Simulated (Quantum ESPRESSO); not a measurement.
# Phonon dispersion of AlP

AlP in the cubic space group F4̄3m; a = 5.505 Å. The phonons were computed with PBE in Quantum ESPRESSO by density-functional perturbation theory on 4 × 4 × 4 wavevectors (a plane-wave cutoff of 544 eV and 8 × 8 × 8 k-points), at the computed lattice constants. Acoustic and optical branches have colours of their own. The density of states beside it is slightly smoothed.

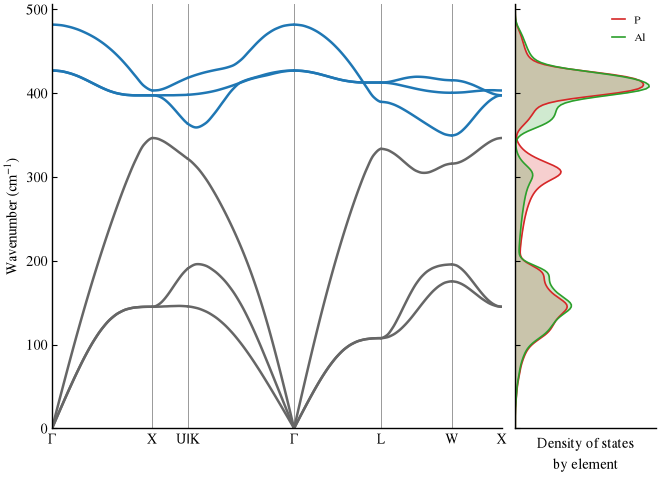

**Which of the acoustic branches coincide along a line from Γ?** Along Γ–X, for example, the two lowest branches coincide: they are the transverse acoustic pair, which reaches 145 cm⁻¹ at X.

**What do the slopes of the acoustic branches at Γ tell?** The slopes of the acoustic branches next to Γ give speeds of sound towards X of 4.6 km/s for the two transverse waves and 7.6 km/s for the longitudinal one.

**What is the highest frequency on the path, in cm⁻¹ and in meV?** 482 cm⁻¹, which is 59.7 meV.

**How many atoms does the primitive cell hold, judging by the number of branches?** Two: there are 6 branches, three for each atom.

Measured cost of this study's runs, whether or not they are used above (PBE, AlP, 2 atoms, k-mesh 8×8×8, cutoff 40 Ry), on shared hosts:

| program | run | q-mesh | hardware | wall time |
| --- | --- | --- | --- | --- |
| Quantum ESPRESSO's pw.x | SCF | – | 4 MPI ranks of Arm Neoverse V2 | 2.8 s |
| Quantum ESPRESSO's ph.x | phonons by linear response | 4×4×4 | 4 MPI ranks of Arm Neoverse V2 | 11 min |
| Quantum ESPRESSO's matdyn.x | phonon dispersion | 4×4×4 | 1 thread of Arm Neoverse V2 | 0.48 s |

Each time is that of one step. Some steps read the files of earlier runs, which need not all be listed here.

[This study's Quantum ESPRESSO runs used version 7.5.]
